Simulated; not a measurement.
# ⁷Li MAS spectrum of paramagnetic LiFePO₄ at two spinning rates

LiFePO₄, orthorhombic, space group Cmcm (No. 63). Each Fe ion has spin 2; the little of its spin density that sits at the other nuclei shifts their NMR lines. That density was computed with PBEsol (U = 4 eV on Fe), relaxed atoms and all moments parallel, and scaled down to the polarisation that a field gives above the ordering temperature, as S(S + 1)/(T − θ), with θ set to zero, which leaves the size of the shifts rough. The spread of the sidebands comes from the dipole fields of the ions. The spectra are drawn for 9.4 T (155.6 MHz) and 320 K, with lines of a set width; real ones are often much broader and then run together.

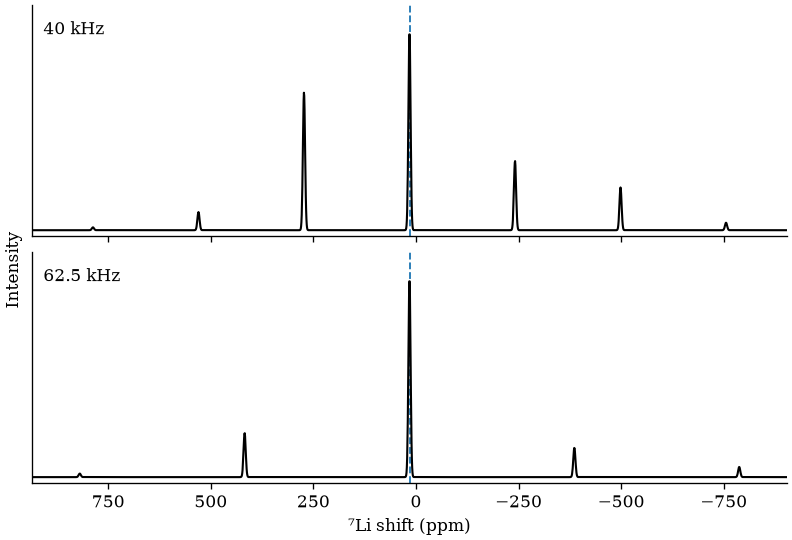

The isotropic line stands at 16 ppm (dashed) in both spectra. All others are sidebands, 257 ppm apart at 40 kHz and 402 ppm at 62.5 kHz, so they move when the rate changes and give themselves away. Faster spinning also leaves fewer of them. Orbital shifts and those from an anisotropic g aren't included. The moment is taken as spin alone, though Fe in this state can carry an orbital part. Quadrupolar couplings are left out too. NMR of LiFePO₄ has been measured on another structure (Pnma).

Cost of the run (SCF and fields at the nuclei, PBEsol+U, spin-polarised, LiFePO4, 14 atoms, k-mesh 5×5×4, cutoff 420 eV): 1.7 min of wall time on 4 threads of Arm Neoverse V1, shared host.
